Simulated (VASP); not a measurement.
# LaSi3Ru: cell size against the level of theory

Which functional gives the lattice of LaSi3Ru as experiment finds it, and is a dearer one worth its cost? The levels: LDA, PBEsol, r2SCAN, r2SCAN + rVV10, optB88-vdW and optB86b-vdW. The start is a computed cell from the Materials Project.

Method: LDA; plane waves and PAW (La, Si, Ru_pv), in the first sound run; inputs show where later runs differ, in VASP 6.6.1.

**Measured values to reproduce.**

“Signatures of spin-glass behavior in the induced magnetic moment system PrRuSi3” (2014, arxiv:1407.5209) reports for LaRuSi3, BaNiSn3-type tetragonal, by powder X-ray diffraction, Rietveld (arc melted, annealed at 900 C): lattice constant a 4.263 ± 0.001 Å; lattice constant c 9.944 ± 0.001 Å.

## Step 1: Set-up

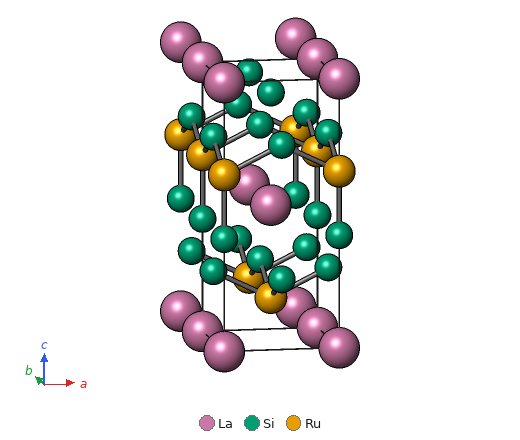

The starting structure, seen slightly off an axis (lanthanum pink, silicon teal, ruthenium orange). 1×2×1 cells are drawn. This picture shows the conventional cell, with its axes. Some periodic images of atoms are drawn too.

## Step 2: Relaxation with LDA

Properties are meant for the cell that this level of theory prefers, so cell and atoms are relaxed first (ISIF = 3) until forces and stress are small; EDIFFG sets the threshold. LDA, the lowest rung, knows the local density alone.

The input, INCAR:

```
SYSTEM = LaSi3Ru
PREC = Accurate
ENCUT = 520
EDIFF = 1E-06
NELM = 100
ISMEAR = -1
SIGMA = 0.05
LREAL = .FALSE.
ALGO = Normal
GGA = CA
NBANDS = 24
LASPH = .TRUE.
LORBIT = 11
LWAVE = .FALSE.
LCHARG = .FALSE.
KPAR = 4
IBRION = 2
NSW = 60
ISIF = 3
EDIFFG = -0.01
```

The input, POSCAR:

```
LaSi3Ru
1.0
   -2.1327286600      2.1327286600      4.9822326100
    2.1327286600     -2.1327286600      4.9822326100
    2.1327286600      2.1327286600     -4.9822326100
La Si Ru
1 3 1
Direct
    0.9992937100      0.9992937100      0.0000000000
    0.4177275300      0.4177275300      0.0000000000
    0.2606647200      0.7606647200      0.5000000000
    0.7606647200      0.2606647200      0.5000000000
    0.6556503100      0.6556503100      0.0000000000
```

The input, KPOINTS:

```
Automatic mesh
0
Gamma
9 9 9
0 0 0
```

The projector-augmented-wave data sets are La, Si and Ru_pv (PBE family, release 64).

The run is started by

```sh
$ mpirun -np 4 vasp_std
```

Log:

```text
[banner, memory and clock lines left out]
running    4 mpi-ranks, on    1 nodes
 distrk:  each k-point on    1 cores,    4 groups
 distr:  one band on    1 cores,    1 groups

 POSCAR found type information on POSCAR LaSiRu
 POSCAR found :  3 types and       5 ions
|                                                                             |
|               ----> ADVICE to this user running VASP <----                  |
|                                                                             |
|     You enforced a specific xc type in the INCAR file but a different       |
|     [... a line on the potential file left out ...]
|     I HOPE YOU KNOW WHAT YOU ARE DOING!                                     |
|                                                                             |

 LDA part: xc-table for (Slater(with rela. corr.)+CA(PZ))
 , standard interpolation
 POSCAR, INCAR and KPOINTS ok, starting setup
 FFT: planning ... GRIDC
 FFT: planning ... GRID_SOFT
 FFT: planning ... GRID
 WAVECAR not read
 entering main loop
       N       E                     dE             d eps       ncg     rms          rms(c)
DAV:   1     0.314063407509E+03    0.31406E+03   -0.16145E+04  4072   0.197E+03
DAV:   2     0.709064971467E+01   -0.30697E+03   -0.29680E+03  4128   0.372E+02
DAV:   3    -0.359988855206E+02   -0.43090E+02   -0.42025E+02  5712   0.142E+02
DAV:   4    -0.387185710063E+02   -0.27197E+01   -0.26306E+01  6040   0.356E+01
DAV:   5    -0.388647001170E+02   -0.14613E+00   -0.14578E+00  5336   0.689E+00    0.158E+01
DAV:   6    -0.385994179819E+02    0.26528E+00   -0.14231E+01  5168   0.224E+01    0.547E+00
DAV:   7    -0.379599228322E+02    0.63950E+00   -0.65071E+00  5360   0.176E+01    0.506E+00
DAV:   8    -0.378779764781E+02    0.81946E-01   -0.65763E-01  5312   0.549E+00    0.104E+00
DAV:   9    -0.378663298945E+02    0.11647E-01   -0.16745E-01  5776   0.240E+00    0.460E-01
DAV:  10    -0.378643491642E+02    0.19807E-02   -0.13589E-02  5184   0.798E-01    0.126E-01
DAV:  11    -0.378644367404E+02   -0.87576E-04   -0.17182E-03  6160   0.266E-01    0.550E-02
DAV:  12    -0.378644409527E+02   -0.42124E-05   -0.50023E-05  5464   0.496E-02    0.173E-02
DAV:  13    -0.378644400803E+02    0.87246E-06   -0.18075E-05  5776   0.291E-02    0.533E-03
DAV:  14    -0.378644398915E+02    0.18881E-06   -0.15363E-06  3616   0.966E-03
   1 F= -.37864440E+02 E0= -.37856770E+02  d E =-.378644E+02
 curvature:   0.00 expect dE= 0.000E+00 dE for cont linesearch  0.000E+00
 trial: gam= 0.00000 g(F)=  0.272E-02 g(S)=  0.200E+00 ort = 0.000E+00 (trialstep = 0.100E+01)
 search vector abs. value=  0.202E+00
 bond charge predicted
       N       E                     dE             d eps       ncg     rms          rms(c)
DAV:   1    -0.406423883736E+02   -0.27779E+01   -0.53232E+01  4760   0.663E+01    0.200E+01
DAV:   2    -0.396112228212E+02    0.10312E+01   -0.43315E+01  4384   0.458E+01    0.114E+01
DAV:   3    -0.378488675748E+02    0.17624E+01   -0.98348E+00  5184   0.282E+01    0.275E+00
DAV:   4    -0.378525149235E+02   -0.36473E-02   -0.12164E+00  5488   0.673E+00    0.164E+00
DAV:   5    -0.378589679832E+02   -0.64531E-02   -0.38235E-01  6080   0.396E+00    0.218E+00
DAV:   6    -0.378363188728E+02    0.22649E-01   -0.13893E-01  6296   0.248E+00    0.304E-01
DAV:   7    -0.378373139945E+02   -0.99512E-03   -0.98021E-03  5680   0.508E-01    0.246E-01
DAV:   8    -0.378375595832E+02   -0.24559E-03   -0.94189E-04  6072   0.254E-01    0.102E-01
DAV:   9    -0.378374544772E+02    0.10511E-03   -0.68466E-04  5840   0.191E-01    0.381E-02
DAV:  10    -0.378374553767E+02   -0.89950E-06   -0.12021E-04  6088   0.742E-02    0.724E-03
DAV:  11    -0.378374558451E+02   -0.46835E-06   -0.97336E-06  5368   0.192E-02
   2 F= -.37837456E+02 E0= -.37830553E+02  d E =0.269840E-01
[...]
3 F= -.37911264E+02 E0= -.37903978E+02  d E =-.468238E-01
[...]
4 F= -.37911265E+02 E0= -.37903986E+02  d E =-.468248E-01
[...]
5 F= -.37911868E+02 E0= -.37904623E+02  d E =-.603570E-03
[...]
6 F= -.37911902E+02 E0= -.37904671E+02  d E =-.637522E-03
[...]
7 F= -.37911906E+02 E0= -.37904672E+02  d E =-.640984E-03
[...]
8 F= -.37912000E+02 E0= -.37904782E+02  d E =-.942332E-04
 trial-energy change:   -0.000094  1 .order   -0.000092   -0.000208    0.000025
 step:   0.8517(harm=  0.8517)  dis= 0.00062  next Energy=   -37.911999 (dE=-0.929E-04)
 bond charge predicted
       N       E                     dE             d eps       ncg     rms          rms(c)
DAV:   1    -0.379120058615E+02   -0.59764E-05   -0.20422E-04  5112   0.157E-01    0.175E-02
DAV:   2    -0.379120036039E+02    0.22576E-05   -0.40833E-05  5672   0.484E-02    0.105E-02
DAV:   3    -0.379120017886E+02    0.18152E-05   -0.12004E-05  4784   0.247E-02    0.432E-03
DAV:   4    -0.379120013147E+02    0.47397E-06   -0.18883E-06  3648   0.110E-02
   9 F= -.37912001E+02 E0= -.37904781E+02  d E =-.956803E-04
 curvature:  -0.50 expect dE=-0.326E-04 dE for cont linesearch -0.556E-07
 trial: gam= 0.30334 g(F)=  0.843E-05 g(S)=  0.575E-04 ort =-0.534E-05 (trialstep = 0.932E+00)
 search vector abs. value=  0.860E-04
 reached required accuracy - stopping structural energy minimisation
```

Run time: 5.6 min. Hardware: 4 MPI ranks of Intel Xeon 6975P-C (Granite Rapids), shared host; peak memory 1.7 GiB.

The logs omit lines about the potential files and the build; timing stands in the text.

From OUTCAR (step 2):

```text
ion  position               nearest neighbor table
   1  0.999  0.999  0.000-   2 3.12   2 3.12   2 3.12   2 3.12   4 3.19   4 3.19   3 3.19   3 3.19
                             4 3.37   3 3.37   4 3.37   3 3.37   5 3.39   5 3.39   5 3.39   5 3.39
   2  0.418  0.418  0.000-   5 2.37   4 2.65   3 2.65   3 2.65   4 2.65   1 3.12   1 3.12   1 3.12
                             1 3.12
   3  0.261  0.761  0.500-   5 2.38   5 2.38   2 2.65   2 2.65   4 3.02   4 3.02   4 3.02   4 3.02
                             1 3.19   1 3.19   1 3.37   1 3.37
   4  0.761  0.261  0.500-   5 2.38   5 2.38   2 2.65   2 2.65   3 3.02   3 3.02   3 3.02   3 3.02
                             1 3.19   1 3.19   1 3.37   1 3.37
   5  0.656  0.656  0.000-   2 2.37   4 2.38   3 2.38   3 2.38   4 2.38   1 3.39   1 3.39   1 3.39
                             1 3.39   1 3.42

  LATTYP: Found a body centered tetragonal cell.
 ALAT       =     4.2654573200
 C/A-ratio  =     2.3360836770

 Subroutine GETGRP returns: Found  8 space group operations
 (whereof  8 operations were pure point group operations)

The static configuration has the point symmetry C_4v.

 Found     75 irreducible k-points:

   k-points           NKPTS =     75   k-points in BZ     NKDIM =     75   number of bands    NBANDS=     24

   dimension x,y,z NGX =    48 NGY =   48 NGZ =   48
   dimension x,y,z NGXF=    96 NGYF=   96 NGZF=   96

   ENCUT  =  520.0 eV  38.22 Ry    6.18 a.u.  10.83 10.83 10.83*2*pi/ulx,y,z

   NELECT =      37.0000    total number of electrons

 k-points in reciprocal lattice and weights: Automatic mesh
   0.00000000  0.00000000  0.00000000       0.001
   0.11111111  0.00000000  0.00000000       0.011
   0.22222222  0.00000000  0.00000000       0.011
   0.33333333 -0.00000000  0.00000000       0.011
   0.44444444  0.00000000  0.00000000       0.011
   0.11111111  0.11111111  0.00000000       0.011
   0.22222222  0.11111111 -0.00000000       0.022
   0.33333333  0.11111111  0.00000000       0.022
   0.44444444  0.11111111 -0.00000000       0.022
[...]
-0.44444444  0.44444444  0.44444444       0.005
  -0.44444444 -0.44444444  0.44444444       0.003

 average (electrostatic) potential at core
       1 -93.3623       2 -78.8158       3 -78.9603       4 -78.9603       5 -69.0389

 E-fermi :   9.7188

 k-point     1 :       0.0000    0.0000    0.0000
  band No.  band energies     occupation
    ...
     14       6.7848      2.00000
     15       7.6253      2.00000
     16       7.8905      2.00000
     17       8.8474      2.00000
     18       8.8474      2.00000
     19      10.3022      0.00002
     20      10.3022      0.00002
     21      11.4830      0.00000
     22      12.1158      0.00000
     23      12.2123      0.00000
    ...

 k-point     2 :       0.1111    0.0000    0.0000
  band No.  band energies     occupation
    ...
     14       7.1366      2.00000
     15       7.5528      2.00000
     16       7.8550      2.00000
     17       8.8787      2.00000
     18       8.9235      2.00000
     19       9.8825      0.07298
     20      10.0137      0.00548
     21      11.5444      0.00000
     22      12.1197      0.00000
     23      12.2844      0.00000
    ...

 k-point     3 :       0.2222    0.0000    0.0000
  band No.  band energies     occupation
    ...
     15       7.7467      2.00000
     16       7.8174      2.00000
     17       8.7400      2.00000
     18       8.7764      2.00000
     19       9.5521      1.93113
     20       9.8044      0.30560
     21      11.4461      0.00000
     22      12.2036      0.00000
     23      12.2729      0.00000
     24      12.4243      0.00000

  Total       -0.0466104     -0.0466104     -0.0401468      0.0000000      0.0000000      0.0000000
  in kB       -0.8534957     -0.8534957     -0.7351392      0.0000000      0.0000000      0.0000000
  external PRESSURE =      -0.8140435 kB  Pullay stress =       0.0000000 kB

  energy-cutoff  :      520.00
  volume of cell :       87.50
      direct lattice vectors                 reciprocal lattice vectors
    -2.106514852  2.106514852  4.929497612     0.000000000  0.237358877  0.101430214
     2.106514852 -2.106514852  4.929497612     0.237358877  0.000000000  0.101430214
     2.106514852  2.106514852 -4.929497612     0.237358877  0.237358877  0.000000000

 POSITION                                       TOTAL-FORCE (eV/Angst)
 -----------------------------------------------------------------------------------
      0.00000      0.00000      9.85309        -0.000000     -0.000000      0.002522
      0.00000      0.00000      4.12049         0.000000      0.000000     -0.009137
      2.10651     -0.00000      2.57146        -0.000000      0.000000     -0.001218
     -0.00000      2.10651      2.57146         0.000000     -0.000000     -0.001218
      0.00000      0.00000      6.45773         0.000000      0.000000      0.009052
 -----------------------------------------------------------------------------------
    total drift:                               -0.000000     -0.000000      0.000309

  FREE ENERGIE OF THE ION-ELECTRON SYSTEM (eV)
  ---------------------------------------------------
  free  energy   TOTEN  =       -37.9120013147 eV

  energy  without entropy=      -37.8975612536  energy(sigma->0) =      -37.90478128

 reached required accuracy - stopping structural energy minimisation

 total charge
# of ion       s       p       d       f       tot
--------------------------------------------------
    1        2.044   5.619   0.814   0.167   8.644
    2        0.791   0.866   0.000   0.000   1.658
    3        0.780   0.844   0.000   0.000   1.624
    4        0.780   0.844   0.000   0.000   1.624
    5        0.389   6.314   6.303   0.000  13.006
--------------------------------------------------
tot          4.783  14.487   7.117   0.167  26.554

[... 3 further parts left out ...]
```

CONTCAR:

```
LaSi3Ru
   1.00000000000000
    -2.1065148518323560    2.1065148518323560    4.9294976115767737
     2.1065148518323560   -2.1065148518323560    4.9294976115767737
     2.1065148518323560    2.1065148518323560   -4.9294976115767737
  La              Si              Ru
     1     3     1
Direct
     0.9994014825310727    0.9994014825310727    0.0000000000000000
     0.4179423356795195    0.4179423356795195    0.0000000000000000
     0.2608238694098250    0.7608238694098252    0.5000000000000000
     0.7608238694098252    0.2608238694098250    0.5000000000000000
     0.6550094329697622    0.6550094329697622    0.0000000000000000
```

This run has no spin polarisation. Its electron count is odd, so without a moment it is a metal by construction. The PAW data sets were made with PBE, though LDA sets exist; this is a small mismatch. The run keeps the 8 symmetry operations of its start, so it cannot find a distortion of lower symmetry.

Step by step:

| step | energy less that of the first step (eV) | largest force (eV/Å) | pressure (GPa) | volume (Å³) |
| --- | --- | --- | --- | --- |
| 1 | 0.0000 | 0.1908 | -4.64 | 90.65 |
| 2 | 0.0270 | 0.3227 | 6.62 | 83.93 |
| 3 | -0.0468 | 0.1187 | -0.08 | 87.59 |
| 4 | -0.0468 | 0.1218 | 0.02 | 87.53 |
| 5 | -0.0474 | 0.0321 | 0.02 | 87.47 |
| 6 | -0.0475 | 0.0436 | 0.04 | 87.44 |
| 7 | -0.0475 | 0.0421 | 0.05 | 87.45 |
| 8 | -0.0476 | 0.0077 | -0.09 | 87.50 |
| 9 | -0.0476 | 0.0091 | -0.08 | 87.50 |

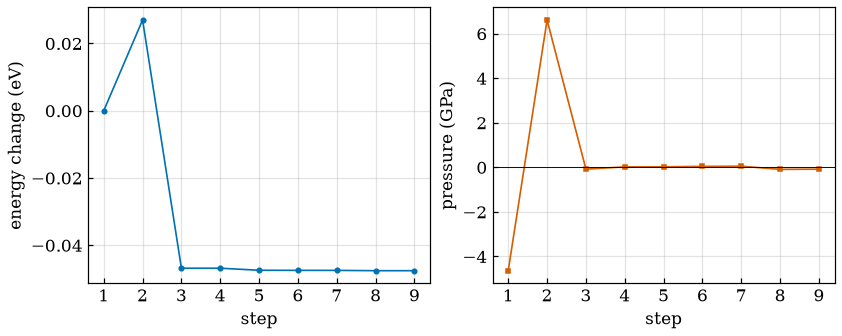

Energy and pressure along the relaxation.

| conventional cell, symmetrised | before | after | change |
| --- | --- | --- | --- |
| a (Å) | 4.265 | 4.213 | -1.2 % |
| b (Å) | 4.265 | 4.213 | -1.2 % |
| c (Å) | 9.964 | 9.859 | -1.1 % |
| volume (Å³/atom) | 18.13 | 17.50 | -3.5 % |

The relaxed structure:

```
La Si Ru
1.0
    -2.10651    2.10651    4.92950
     2.10651   -2.10651    4.92950
     2.10651    2.10651   -4.92950
La Si Ru
1 3 1
Direct
  0.99940 0.99940 0.00000
  0.41794 0.41794 0.00000
  0.26082 0.76082 0.50000
  0.76082 0.26082 0.50000
  0.65501 0.65501 0.00000
```

Numbers from this step:

```
electrons                       : 37
bands                           : 24
irreducible k-points            : 75
symmetry operations             : 8
free energy (TOTEN)             : -37.91 eV
energy at zero smearing         : -37.90 eV
Fermi energy                    : 9.719 eV
pressure                        : -0.08140 GPa
metallic                        : yes
SCF cycles over all ionic steps : 65
```

It ends with a largest force of 0.009 eV/Å and a pressure of -0.08 GPa. The conventional cell has a = 4.213 and c = 9.859 Å.

(Continued in part 2 of 3.)

[Lines on the potential files, build, host, timing and source positions are cut from VASP's logs without a mark.]

[Logs are printed without paths, hosts, clocks, repeated set-up lines and the standing remarks that a program may print on its own settings, such as how far it seeks lower states.]

[Hosts, paths, dates, database ids (printed as entryN), source tags and the programs' standing remarks are cut or masked in the printed files.]

[A measured line is paired with the nearest computed mode of its activity, which favours agreement.]

[In band tables of VASP the shares of atoms and orbitals are scaled to a sum of 1 inside the atoms' spheres.]
